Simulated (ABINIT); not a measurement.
# Counting the atoms in a cell of CsH

CsH, cubic, space group Fm3̄m (No. 225), with a = 6.276 Å. Cell and atoms were relaxed with PBEsol in ABINIT.

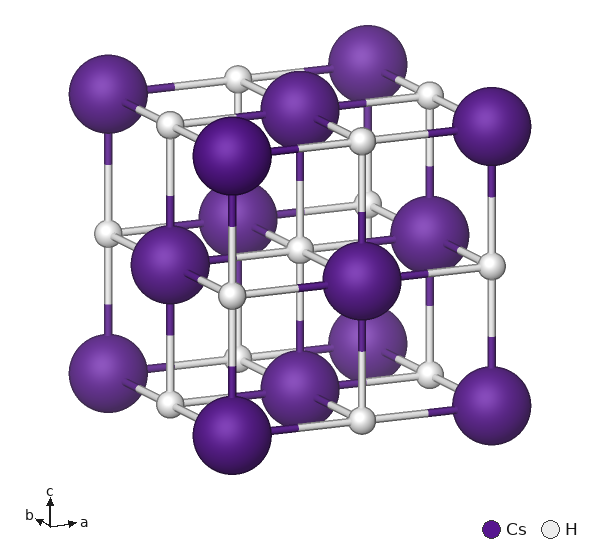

The picture shows more atoms than one cell owns: a corner is shared by eight cells, an edge by four and a face by two. That gives:

```
element        place  drawn  share of each  atoms
     Cs  at a corner      8            1/8      1
     Cs    on a face      6            1/2      3
      H   on an edge     12            1/4      3
      H       inside      1              1      1
```

So the cell holds 4 Cs and 4 H, which is four formula units of CsH.

Its volume is 247.20 Å³ and the atoms in it weigh 535.65 u, so the density is 535.65 × 1.6605 / 247.20 = 3.60 g/cm³.

The run says nothing on whether this crystal structure is the stable one.

Cost of the run (ABINIT, relax cell and atoms, PBEsol, CsH, 2 atoms, k-mesh 6×6×6, cutoff 544.2 eV): 42 s of wall time on 4 MPI ranks of AMD EPYC 9R45 (Zen 5), shared host.
